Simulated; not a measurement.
## Charge state +2 of F_P in BP (F-43m)

Wanted: the geometry of F_P at charge +2 in BP (F-43m), and the states that it brings. We take a cell of 54 host atoms with 1 P taken out and 1 F put in.

Calculated with an electronic-structure code; plane-wave PAW DFT, r2SCAN; relaxation and single points of a defect supercell at fixed charge in a uniform background.

## 1. The structure

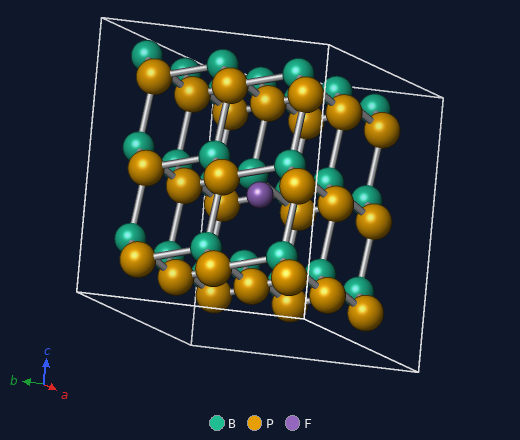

The cell as given, from a free direction (boron teal, phosphorus orange, fluorine purple).

The cell holds 54 atoms: 27 B, 26 P and 1 F. Cell: a = 9.623 Å, b = 9.623 Å, c = 9.623 Å, α = 60.0°, β = 60.0°, γ = 60.0°. It derives from BP (space group F-43m). Nearest the centre at fractional (0.250, 0.583, 0.583): F10 at 0.00 Å, B35 at 1.96 Å, B29 at 1.96 Å, B17 at 1.96 Å, B33 at 1.96 Å, P28 at 3.21 Å, P14 at 3.21 Å, P6 at 3.21 Å. The cell carries charge +2.

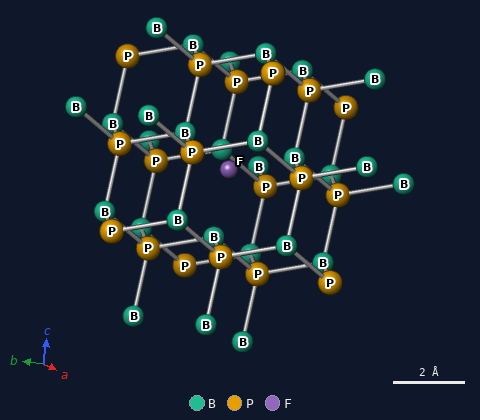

The atoms within 5 Å of the centre.

As a file:

```xyz
54
Lattice="0.0000 6.8046 6.8046 6.8046 0.0000 6.8046 6.8046 6.8046 0.0000" Properties=species:S:1:pos:R:3 pbc="T T T"
B     0.0000    0.0000    0.0000
P     3.4023    3.4023    3.4023
B     2.2682    2.2682    0.0000
P     5.6705    5.6705    3.4023
B     4.5364    4.5364    0.0000
P     7.9386    7.9386    3.4023
B     2.2682    0.0000    2.2682
P     5.6705    3.4023    5.6705
B     4.5364    2.2682    2.2682
F     7.9386    5.6705    5.6705
B     6.8046    4.5364    2.2682
P    10.2068    7.9386    5.6705
B     4.5364    0.0000    4.5364
P     7.9386    3.4023    7.9386
B     6.8046    2.2682    4.5364
P    10.2068    5.6705    7.9386
B     9.0727    4.5364    4.5364
P    12.4750    7.9386    7.9386
B     0.0000    2.2682    2.2682
P     3.4023    5.6705    5.6705
B     2.2682    4.5364    2.2682
P     5.6705    7.9386    5.6705
B     4.5364    6.8046    2.2682
P     7.9386   10.2068    5.6705
B     2.2682    2.2682    4.5364
P     5.6705    5.6705    7.9386
B     4.5364    4.5364    4.5364
P     7.9386    7.9386    7.9386
B     6.8046    6.8046    4.5364
P    10.2068   10.2068    7.9386
B     4.5364    2.2682    6.8046
P     7.9386    5.6705   10.2068
B     6.8046    4.5364    6.8046
P    10.2068    7.9386   10.2068
B     9.0727    6.8046    6.8046
P    12.4750   10.2068   10.2068
B     0.0000    4.5364    4.5364
P     3.4023    7.9386    7.9386
B     2.2682    6.8046    4.5364
P     5.6705   10.2068    7.9386
B     4.5364    9.0727    4.5364
P     7.9386   12.4750    7.9386
B     2.2682    4.5364    6.8046
P     5.6705    7.9386   10.2068
B     4.5364    6.8046    6.8046
P     7.9386   10.2068   10.2068
B     6.8046    9.0727    6.8046
P    10.2068   12.4750   10.2068
B     4.5364    4.5364    9.0727
P     7.9386    7.9386   12.4750
B     6.8046    6.8046    9.0727
P    10.2068   10.2068   12.4750
B     9.0727    9.0727    9.0727
P    12.4750   12.4750   12.4750
```

The host's dielectric constants go in as inputs: 9.31 for the electrons alone, 9.42 with the ions, computed on the host (DFPT, PBEsol, on the r2SCAN cell), and a cell off the functional's own equilibrium shifts the ionic part.

The cell's shortest repeat is 9.6 Å.

Spin is on, and the cell's moment is fixed at 2 μB.

## 2. Geometry, r2SCAN

Each atom starts 0.05 Å or so off its site in a random direction: a symmetric start keeps its symmetry, and would miss off-centre moves and Jahn–Teller distortions. Forces are taken on a 2×2×2 shifted mesh. The cell holds 2 electrons fewer than the neutral one, with a uniform background that keeps it neutral on the whole. The moment is locked at 2 μB to get this spin state; other moments, where tried, are runs of their own.

Contents of qp2_M2.relax/input.yaml:

```yaml
crystal:
  lattice:
    - [0.0, 2.26818541, 2.26818541]
    - [2.26818541, 0.0, 2.26818541]
    - [2.26818541, 2.26818541, 0.0]
  atoms:
    - { symbol: B, position: [0.0, 0.0, 0.0] }
    - { symbol: P, position: [0.75, 0.75, 0.75] }
  supercell: [3, 3, 3]
  defects: [{ substitution: { at: 9, symbol: F } }]
total_charge: 2
basis:
  ecutwfc: 500
  xc_grid: 2
hamiltonian:
  xc: r2scan
  pseudopotentials: { kind: paw, paw: { folder: soft_1 } }
kpoints:
  mp_grid: { grid: [2, 2, 2], shift: [0.5, 0.5, 0.5] }
magnetization:
  spin_polarized: true
  initial_magnetization: 2
  spin_locking: { lock_magnetization: hard }
scf:
  occupations: { method: fixed }
  max_iter: 80
output:
  forces: true
  charged_corrections: { epsilon: 9.31, static_epsilon: 9.42 }
relax:
  f_tol: 0.02
  max_steps: 80
  random_displacement: { amplitude: 0.05, seed: 6257 }
checkpoint:
  write: "../qp2_M2.relax.run"
  compress: false
  write_wavefunctions: true
  write_every: 100000
```

Command:

```
dft run input.yaml --threads 4 --pin off --max-ram 7536MiB --backend cpu --events-out ev --progress --plain --runs-dir out
```

Numbers of over 12 decimals in the logs are rounded to 6 here.

The program printed:

```text
[... repeated set-up lines and file paths are left out, and long positions are rounded to six places ...]
Warning: This run holds its total moment fixed (magnetization.spin_locking.lock_magnetization: hard) and mixes its density by anderson or broyden (scf.mixing.algorithm, typed or taken by auto). [...]
Engine: dft, aarch64-unknown-linux-gnu
Pseudopotentials: kind: paw
Pseudopotential: B, paw, valence charge 3, recommended cutoff 500 eV (meta_gga), soft_1/B.paw
Pseudopotential: P, paw, valence charge 5, recommended cutoff 500 eV (meta_gga), soft_1/P.paw
Pseudopotential: F, paw, valence charge 7, recommended cutoff 500 eV (meta_gga), soft_1/F.paw
Functional definition: r2SCAN
  parameter k0 = 0.174
  parameter k1 = 0.065
  parameter a1 = 4.9479
  exchange = r2scan_x(k0 = k0, k1 = k1, a1 = a1)
  correlation = r2scan_c
Crystal: 54 atoms, lattice volume = 630.129 Å³
Basis set: ecut = 500 eV, 16049 PW (Γ), exchange–correlation on 144×144×144 points (8 copies of the dense FFT grid, shifted against one another)
Bands: 163, of which v1, the nominal top of the filled ones, is band 108 counted from 1 (107 counted from 0)
Symmetry: 1 space group operations
k-points: 4 of 8 (time reversal used)
Non-local potential: B, projectors of the file, l = 0: 2, l = 1: 2, l = 2: 1
Non-local potential: P, projectors of the file, l = 0: 2, l = 1: 2, l = 2: 1
Non-local potential: F, projectors of the file, l = 0: 2, l = 1: 2, l = 2: 1
PAW form: soft (Blöchl's): semilocal exchange-correlation on the pseudo side does not see the compensation charge
PAW frozen core: B, regenerated for the run's functional (the file was generated under x = pbe(κ = 0.804, μ = 0.219515), c = pbe(β = 0.066725))
PAW frozen core: P, regenerated for the run's functional (the file was generated under x = pbe(κ = 0.804, μ = 0.219515), c = pbe(β = 0.066725))
PAW frozen core: F, regenerated for the run's functional (the file was generated under x = pbe(κ = 0.804, μ = 0.219515), c = pbe(β = 0.066725))
PAW one-centre angular grid: B, 302 points (default); XC on 223 of its mesh's 2233 points in the sphere
PAW one-centre angular grid: P, 302 points (default); XC on 160 Gauss nodes
PAW one-centre angular grid: F, 302 points (default); XC on 160 Gauss nodes
Initial density: superposition of atomic densities (chi_scale 0.1, normalization cell, long waves 7 % of neutral atoms scaled as one to the charged cell's electrons (reshape's long-wave potential 1.07 eV rms, cloud 1.41 Å wide))
Starting moments: Σ|m| = 2 μB on 54 of 54 sites
Initial wavefunctions: pseudopotential atomic-orbital guess
Functional: x = r2scan, c = r2scan; τ floored in thin density (d = 2e-4 eV/Å³)
SCF iter   1: F=—  HF=-24853.973034 eV  |F-HF|=—  |Δ(HF+E_count)|=         —  Δρ=9.40e-2 (↑8.71e-2 ↓9.40e-2)  dr2=3.55e2  dr2_τ=2.76e0  dr2_m=1.19e-1  M=2.000 μB ∫|m|=2.000 μB  β_m=1.20  ethr=3.10e-3  ⟨swp⟩=6.4  Hψ=5155  notcnv=0  defer=406
preconditioner: auto → Resta (q_TF=auto, 2.282 Å⁻¹)  ε∞=4.5  [insulator: Δε(μ)=0.002 eV  Ē_g=11.658 eV  n_scr=136 (ndim 8)  ℏωp=21.7 eV  f_vac=0.000  ε∞_Penn≈4.5]
spin=Collinear: Resta preconditioning applied to the charge; magnetization (m = ρ↑ − ρ↓) channel mixes plain (no charge-response kernel on spin).
SCF iter   2: F=—  HF=-24818.380210 eV  |F-HF|=—  |Δ(HF+E_count)|=    3.56e1  Δρ=4.17e-2 (↑3.85e-2 ↓4.17e-2)  dr2=3.28e1  dr2_τ=9.66e-1  dr2_m=1.22e-1  M=2.000 μB ∫|m|=2.007 μB  β_m=1.20  ethr=3.10e-3  ⟨swp⟩=5.5  Hψ=5556  notcnv=0  defer=420  κ⁻¹=1.0e0(r=1)
SCF iter   3: F=—  HF=-24814.065932 eV  |F-HF|=—  |Δ(HF+E_count)|=    4.31e0  Δρ=2.43e-2 (↑2.43e-2 ↓2.38e-2)  dr2=1.39e1  dr2_τ=6.11e-2  dr2_m=2.07e-3  M=2.000 μB ∫|m|=2.059 μB  β_m=1.20  ethr=3.10e-3  ⟨swp⟩=2.4  Hψ=2271  notcnv=0  defer=414  κ⁻¹=1.4e-2(r=2)
SCF iter   4: F=—  HF=-24812.372216 eV  |F-HF|=—  |Δ(HF+E_count)|=    1.69e0  Δρ=1.06e-2 (↑1.06e-2 ↓9.78e-3)  dr2=2.63e0  dr2_τ=1.86e-2  dr2_m=5.34e-3  M=2.000 μB ∫|m|=2.146 μB  β_m=1.20  ethr=3.10e-3  ⟨swp⟩=3.0  Hψ=2288  notcnv=0  defer=422  κ⁻¹=2.2e-3(r=3)
SCF iter   5: F=—  HF=-24812.100304 eV  |F-HF|=—  |Δ(HF+E_count)|=   2.72e-1  Δρ=5.08e-3 (↑4.57e-3 ↓5.08e-3)  dr2=6.14e-1  dr2_τ=3.54e-3  dr2_m=3.06e-3  M=2.000 μB ∫|m|=2.138 μB  β_m=1.20  ethr=1.22e-3  ⟨swp⟩=3.2  Hψ=1554  notcnv=0  defer=423  κ⁻¹=6.3e-4(r=4)
SCF iter   6: F=—  HF=-24812.072140 eV  |F-HF|=—  |Δ(HF+E_count)|=   2.82e-2  Δρ=2.43e-3 (↑1.94e-3 ↓2.43e-3)  dr2=1.05e-1  dr2_τ=1.12e-3  dr2_m=1.18e-3  M=2.000 μB ∫|m|=2.115 μB  β_m=1.20  ethr=2.84e-4  ⟨swp⟩=3.5  Hψ=2277  notcnv=0  defer=424  κ⁻¹=1.1e-4(r=5)
SCF iter   7: F=—  HF=-24812.069955 eV  |F-HF|=—  |Δ(HF+E_count)|=   2.19e-3  Δρ=9.73e-4 (↑9.73e-4 ↓8.77e-4)  dr2=1.52e-2  dr2_τ=2.31e-4  dr2_m=9.29e-5  M=2.000 μB ∫|m|=2.115 μB  β_m=1.20  ethr=4.88e-5  ⟨swp⟩=3.0  Hψ=1798  notcnv=0  defer=424  κ⁻¹=3.6e-5(r=6)
SCF iter   8: F=—  HF=-24812.072960 eV  |F-HF|=—  |Δ(HF+E_count)|=   3.00e-3  Δρ=4.89e-4 (↑4.81e-4 ↓4.89e-4)  dr2=3.66e-3  dr2_τ=8.25e-5  dr2_m=2.78e-6  M=2.000 μB ∫|m|=2.118 μB  β_m=1.20  ethr=7.03e-6  ⟨swp⟩=3.6  Hψ=1811  notcnv=0  defer=424  κ⁻¹=1.5e-6(r=7)
SCF iter   9: F=—  HF=-24812.074028 eV  |F-HF|=—  |Δ(HF+E_count)|=   1.07e-3  Δρ=1.24e-4 (↑1.24e-4 ↓1.20e-4)  dr2=2.33e-4  dr2_τ=3.54e-6  dr2_m=3.21e-6  M=2.000 μB ∫|m|=2.119 μB  β_m=1.20  ethr=1.69e-6  ⟨swp⟩=2.2  Hψ=2186  notcnv=0  defer=424  κ⁻¹=2.1e-7(r=8)
SCF iter  10: F=—  HF=-24812.074118 eV  |F-HF|=—  |Δ(HF+E_count)|=   8.95e-5  Δρ=6.65e-5 (↑6.61e-5 ↓6.65e-5)  dr2=8.31e-5  dr2_τ=8.40e-7  dr2_m=4.59e-7  M=2.000 μB ∫|m|=2.118 μB  β_m=1.20  ethr=1.08e-7  ⟨swp⟩=2.4  Hψ=1630  notcnv=0  defer=424  κ⁻¹=2.6e-6(r=8)
SCF iter  11: F=—  HF=-24812.074132 eV  |F-HF|=—  |Δ(HF+E_count)|=   1.39e-5  Δρ=1.87e-5 (↑1.50e-5 ↓1.87e-5)  dr2=6.01e-6  dr2_τ=9.63e-8  dr2_m=1.41e-7  M=2.000 μB ∫|m|=2.117 μB  β_m=1.20  ethr=4.63e-9  ⟨swp⟩=3.4  Hψ=4243  notcnv=0  κ⁻¹=4.5e-7(r=8)
SCF iter  12: F=—  HF=-24812.074133 eV  |F-HF|=—  |Δ(HF+E_count)|=   8.83e-7  Δρ=8.46e-6 (↑7.70e-6 ↓8.46e-6)  dr2=1.56e-6  dr2_τ=4.55e-8  dr2_m=2.53e-8  M=2.000 μB ∫|m|=2.118 μB  β_m=1.20  ethr=2.78e-9  ⟨swp⟩=4.1  Hψ=3082  notcnv=0  κ⁻¹=1.2e-6(r=8)
SCF iter  13: F=-24812.074133 eV  HF=-24812.074133 eV  |F-HF|=1.20e-8  |Δ(HF+E_count)|=   1.27e-7  Δρ=4.45e-6 (↑4.45e-6 ↓4.12e-6)  dr2=3.74e-7  dr2_τ=1.20e-8  dr2_m=2.93e-9  M=2.000 μB ∫|m|=2.118 μB  ethr=7.23e-10  ⟨swp⟩=3.9  Hψ=2851  notcnv=0
SCF 1 converged in 13 iterations: F = -24812.074133 eV  dr2 = 3.74e-7
  greatest PAW one-centre occupation: 0.954 electrons in one spin orbital (limit 2), on the F atom at site 9 (counted from 0), in its partial waves of l = 0
[...]
SCF iter   6: F=—  HF=-24814.549596 eV  |F-HF|=—  |Δ(HF+E_count)|=   7.47e-7  Δρ=1.25e-5 (↑1.25e-5 ↓1.21e-5)  dr2=2.51e-6  dr2_τ=4.86e-8  dr2_m=2.97e-7  M=2.000 μB ∫|m|=2.138 μB  β_m=1.20  ethr=1.63e-8  ⟨swp⟩=2.0  Hψ=1510  notcnv=0  defer=424  κ⁻¹=3.0e-4(r=5)
SCF iter   7: F=—  HF=-24814.549598 eV  |F-HF|=—  |Δ(HF+E_count)|=   1.52e-6  Δρ=8.34e-6 (↑8.34e-6 ↓7.93e-6)  dr2=1.41e-6  dr2_τ=1.06e-8  dr2_m=6.86e-8  M=2.000 μB ∫|m|=2.138 μB  β_m=1.20  ethr=1.16e-9  ⟨swp⟩=2.5  Hψ=1761  notcnv=0  defer=424  κ⁻¹=1.2e-4(r=6)
SCF iter   8: F=—  HF=-24814.549599 eV  |F-HF|=—  |Δ(HF+E_count)|=   5.13e-7  Δρ=3.98e-6 (↑3.64e-6 ↓3.98e-6)  dr2=2.83e-7  dr2_τ=1.78e-9  dr2_m=5.28e-9  M=2.000 μB ∫|m|=2.138 μB  β_m=1.20  ethr=6.54e-10  ⟨swp⟩=2.6  Hψ=1785  notcnv=0  defer=424  κ⁻¹=2.9e-5(r=7)
SCF iter   9: F=—  HF=-24814.549599 eV  |F-HF|=—  |Δ(HF+E_count)|=   1.51e-7  Δρ=1.74e-6 (↑1.74e-6 ↓1.49e-6)  dr2=7.56e-8  dr2_τ=6.11e-10  dr2_m=3.74e-9  M=2.000 μB ∫|m|=2.138 μB  β_m=1.20  ethr=4.63e-11  ⟨swp⟩=5.0  Hψ=3749  notcnv=0  κ⁻¹=8.2e-6(r=8)
SCF iter  10: F=—  HF=-24814.549599 eV  |F-HF|=—  |Δ(HF+E_count)|=   2.04e-8  Δρ=7.33e-7 (↑7.33e-7 ↓7.19e-7)  dr2=1.27e-8  dr2_τ=1.18e-10  dr2_m=6.54e-10  M=2.000 μB ∫|m|=2.138 μB  β_m=1.20  ethr=3.50e-11  ⟨swp⟩=4.0  Hψ=3403  notcnv=0  κ⁻¹=6.3e-6(r=8)
SCF iter  11: F=-24814.549599 eV  HF=-24814.549599 eV  |F-HF|=1.02e-10  |Δ(HF+E_count)|=   4.50e-9  Δρ=3.58e-7 (↑3.58e-7 ↓3.35e-7)  dr2=2.18e-9  dr2_τ=3.30e-11  dr2_m=1.21e-10  M=2.000 μB ∫|m|=2.138 μB  ethr=5.88e-12  ⟨swp⟩=3.5  Hψ=2842  notcnv=0
SCF 9 converged in 11 iterations: F = -24814.549599 eV  dr2 = 2.18e-9
relax step   9: F+E_penalty+E_count = -24814.54959870 eV  Δ(F+E_penalty+E_count) = -5.447e-3 eV  max|allowed force component| = 1.676e-2 eV/Å  Δτ_max = 0.0051 Å  (11 SCF iters, accepted)
NSCF: frozen V_eff on 4 k-points
the band table was solved once a step of the walk had ended and its energy, with any forces and stress, was formed, with the checks that follow a solve (7935 applications of the Hamiltonian). They found nothing against the state; [...]
iter 1 solved again at ethr=1.01e-12 eV; its pass at ethr=3.10e-3 eV (dr2=2.18e-9 eV) is discarded
SCF iter   1: F=—  HF=-24814.549599 eV  |F-HF|=—  |Δ(HF+E_count)|=         —  Δρ=3.58e-7 (↑3.58e-7 ↓3.35e-7)  dr2=2.18e-9  dr2_τ=3.32e-11  dr2_m=1.21e-10  M=2.000 μB ∫|m|=2.138 μB  β_m=1.20  ethr=1.01e-12  ⟨swp⟩=2.8  Hψ=4619  notcnv=0
SCF iter   2: F=-24814.549599 eV  HF=-24814.549599 eV  |F-HF|=1.13e-10  |Δ(HF+E_count)|=  5.49e-10  Δρ=2.56e-7 (↑2.56e-7 ↓2.27e-7)  dr2=1.54e-9  dr2_τ=1.10e-11  dr2_m=2.97e-11  M=2.000 μB ∫|m|=2.138 μB  ethr=1.01e-12  ⟨swp⟩=2.5  Hψ=2204  notcnv=0
SCF 10 converged in 2 iterations: F = -24814.549599 eV  dr2 = 1.54e-9
NSCF: frozen V_eff on 4 k-points
the band table was solved once a step of the walk had ended and its energy, with any forces and stress, was formed, with the checks that follow a solve (4892 applications of the Hamiltonian). They found nothing against the state; [...]
SCF converged after 2 iterations
Stability not checked: this state was not tested for a lower state beside it, because the mixer in use, unlike msr1, does not test its closes by its own steps (another_mixer; see scf.mixing.algorithm and scf.lower_state_search)
Magnetization: 2.0000 μB (109.0000 up, 107.0000 down)
Absolute magnetization: 2.1415 μB (∫|ρ↑−ρ↓|, with the PAW one-centre terms)
Spin contamination: 0.0167 ħ² per cell (⟨S²⟩ above its minimum at these occupations)
Per-site moments (μB) at R_I (Å): [(0.017641, 0.805692), (0.00643101, 0.808268), (0.020237, 0.804604), [... 51 left out ...]
Free energy (F): -24814.549599 eV
Harris-Foulkes:  -24814.549599 eV  (|F-HF|=1.13e-10)
Internal energy: -24814.549599 eV  (E = F + TS)
E sigma→0 (E₀):  -24814.549599 eV
Fermi energy:    8.932449 (↑ 9.265984, ↓ 8.598915) eV
--- Per-component energies (eV) ---
  E_band       = 414.567308
  E_kinetic    = 3344.235499
  E_local      = -2351.546813  (includes V_loc(G=0)·N_el)
  E_nonlocal   = 1103.810246
  E_hartree    = 738.522804
  E_xc         = -2722.806106
  E_vxc        = -2952.771785  (∫ρ·V_xc dr)
  E_paw        = -17071.808416  (= ΣΔE_a)
  E_vpaw       = -343.304725  (= ΣTr[D̂ρ^β])
  E_aug_tail   = 0.000296  (compensation charges beyond the density's cutoff)
  E_vtau       = 137.099059  (kinetic-family band-sum trace: ∫τ·v_τ [+ j·A + Jᵃ·Aᵃ] dr)
  E_ewald      = -7852.065879
  E_core_change = -2.891230  (= ΣΔE_core)
  E_smearing   = -0.000000  (= −TS)
  E_closure    = 0.000000  (closes the sum)
  E_deformation_potential = 32.006964  (in the stress; not in F)
  Σ components = -24814.549599   (vs F -24814.549599, Δ=0.00e0)
--- Forces (eV/Å), atoms counted from 1 ---
  atom   1  B     -0.00347120     0.00362453     0.00254902
  atom   2  P      0.00766936    -0.00172785    -0.00480240
  [... 5 atoms left out ...]
  atom   8  P      0.00438819    -0.00361785    -0.01182248
  [... 1 atom left out ...]
  atom  10  F      0.00077966    -0.00225564     0.00750135
  [... 3 atoms left out ...]
  atom  14  P      0.01129551    -0.00506227    -0.00284078
  [... 1 atom left out ...]
  atom  16  P      0.00661120    -0.00609793    -0.00750043
  atom  17  B     -0.00767342    -0.00826521     0.00209283
  [... 4 atoms left out ...]
  atom  22  P      0.00686199    -0.00598824    -0.00029360
  [... 3 atoms left out ...]
  atom  26  P      0.01032606     0.00643933    -0.00711487
  [... 2 atoms left out ...]
  atom  29  B     -0.00612833     0.00575631     0.00321548
  [... 3 atoms left out ...]
  atom  33  B     -0.01623354    -0.01677088     0.01420056
  [... 1 atom left out ...]
  atom  35  B     -0.00622073     0.00635252     0.00555851
  [... 19 atoms left out ...]
  max |Σ_I F_I| component: 1.63e-3 eV/Å
--- Charged-cell corrections in eV (Makov–Payne, q = +2.000 e, ε = 9.420) ---
  F (periodic)     = -24814.549599  (uncorrected; the corrections below are reported, never added to it)
  E_corr1          = +1.029977  (monopole, q²α_M/2εL)
  F Makov-Payne    = -24813.519622  (F + E_corr1; no measured alignment; for a localised charge, not one spread in a band: unchecked)
  no potential alignment in this run, which stands beside a crystal: run the host's input off dft write-host-input, and read the two finished runs by dft place-levels (neither reads a slab, a wire or a sheet, whose cell leaves a vacuum)
--- Band table (eV; the first three rows and the last of 8) ---
  k-point 0 ↑: bands = ["-18.0222", "-7.0920", "-6.0946", "-5.5082", [... 155 left out ...] "15.3524", "15.6432", "15.6926", "16.1615"]
  k-point 1 ↑: bands = ["-18.0222", "-6.7664", "-6.4198", "-6.0707", [... 155 left out ...] "15.3832", "15.4793", "15.5375", "15.6388"]
  [... further k-points left out ...]
--- Relaxed structure (9 steps of the walk, 8 accepted, 0 SCFs on fresh bases) ---
  F+E_penalty+E_count = -24814.54959870 eV   max|allowed force component| = 1.676e-2 eV/Å
  atoms:
    - { symbol: B, position: [-0.000407, -0.000190, -0.000179] }
    - { symbol: P, position: [0.250101, 0.250287, 0.250304] }
    [... 5 atoms left out ...]
    - { symbol: P, position: [0.248461, 0.582262, 0.251356] }
    [... 1 atom left out ...]
    - { symbol: F, position: [0.183179, 0.603561, 0.604669] }
    [... 3 atoms left out ...]
    - { symbol: P, position: [0.248744, 0.918963, 0.250996] }
    [... 1 atom left out ...]
    - { symbol: P, position: [0.248598, 0.918503, 0.582356] }
    - { symbol: B, position: [0.000378, 0.665634, 0.666199] }
    [... 4 atoms left out ...]
    - { symbol: P, position: [0.585624, 0.250718, 0.582369] }
    [... 3 atoms left out ...]
    - { symbol: P, position: [0.585638, 0.582214, 0.250912] }
    [... 2 atoms left out ...]
    - { symbol: B, position: [0.345981, 0.294809, 0.679702] }
    [... 3 atoms left out ...]
    - { symbol: B, position: [0.345985, 0.679383, 0.295421] }
    [... 1 atom left out ...]
    - { symbol: B, position: [0.345825, 0.679211, 0.679222] }
    [... 19 atoms left out ...]
```

Wall time 12 min (4 threads of Arm Neoverse V1, shared host); peak memory 3.6 GiB; 47 min of CPU time.

(Part 1 of 2 ends here.)

[Logs are printed without paths, hosts, clocks, repeated set-up lines and the standing remarks that a program may print on its own settings, such as how far it seeks lower states.]

[Hosts, paths, dates, database ids (printed as entryN), source tags and the programs' standing remarks are cut or masked in the printed files.]

[A defect's name tells the site on which it was built; relaxed atoms can leave that site.]

[For some hosts the program warned that the k-mesh of the response run may be too coarse for force constants and the static dielectric constant; such warnings are not shown here.]
